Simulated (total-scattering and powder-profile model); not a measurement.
# Pair distribution function of CaSb₂

CaSb₂ (space group P2₁/m, No. 11), a = 4.697 Å, b = 4.271 Å, c = 9.001 Å and β = 103.0° (computed by DFT). G(r) = 4πr(ρ(r) − ρ₀) was simulated for neutrons from the atoms' positions and thermal motion, cut at Q = 35 Å⁻¹ as a measurement would be.

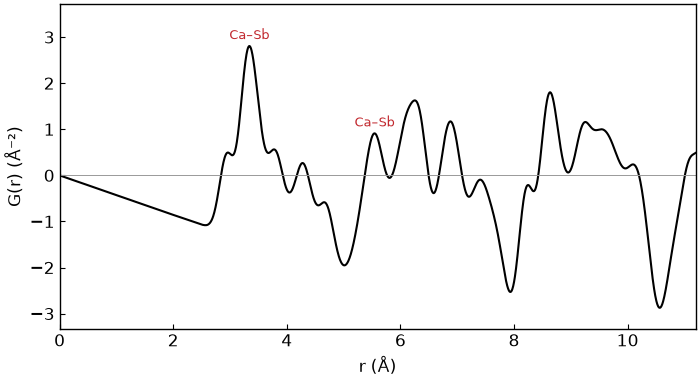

The first peak, at 2.96 Å, comes from Sb–Sb pairs: in the structure Sb has on average two Sb neighbours at 2.91 to 2.96 Å. Ca–Sb pairs at 3.28 to 3.46 Å lie under the same peak or beside it. Next come Sb–Sb pairs at 3.49 Å. Below the first distance there are no pairs, so G(r) falls along −4πρ₀r, here with ρ₀ = 0.034 atoms/Å³.
